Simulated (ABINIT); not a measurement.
# Band structure of GaN

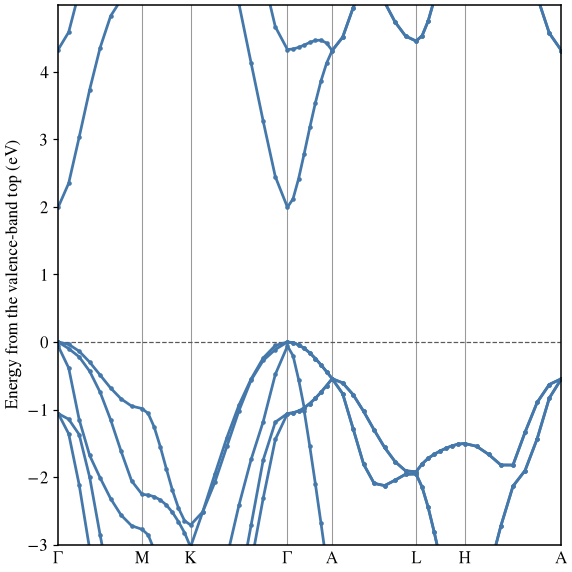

GaN (space group P6₃mc, No. 186), a = 3.180 Å and c = 5.166 Å. The plot shows bands calculated in ABINIT with the PBE functional (a plane-wave cutoff of 1225 eV). Dots are the computed points. Zero is the top of the valence band.

Both band edges lie at Γ on this path. The gap is 1.99 eV and direct on this path, to within 0.01 eV. PBE as a rule gives too small a gap, so the measured one is probably larger.

| point | highest filled (eV) | lowest empty (eV) | difference (eV) |
| --- | --- | --- | --- |
| Γ | 0.00 | 1.99 | 1.99 |
| M | −0.99 | 5.11 | 6.09 |
| K | −2.71 | 5.16 | 7.87 |
| A | −0.54 | 4.31 | 4.86 |
| L | −1.92 | 4.45 | 6.38 |
| H | −1.50 | 6.52 | 8.03 |

Some of these levels lie outside the frame of the plot.

Measured cost of this study's runs, whether or not they are used above (ABINIT, PBE, GaN, 4 atoms, cutoff 45 Ha), all on 8 MPI ranks of Intel Xeon Platinum 8488C (Sapphire Rapids), shared host:

| run | k-mesh | wall time |
| --- | --- | --- |
| SCF | 6×6×4 | 22 s |
| bands | – | 31 s |

Each time is that of one step. Some steps read the files of earlier runs, which need not all be listed here.
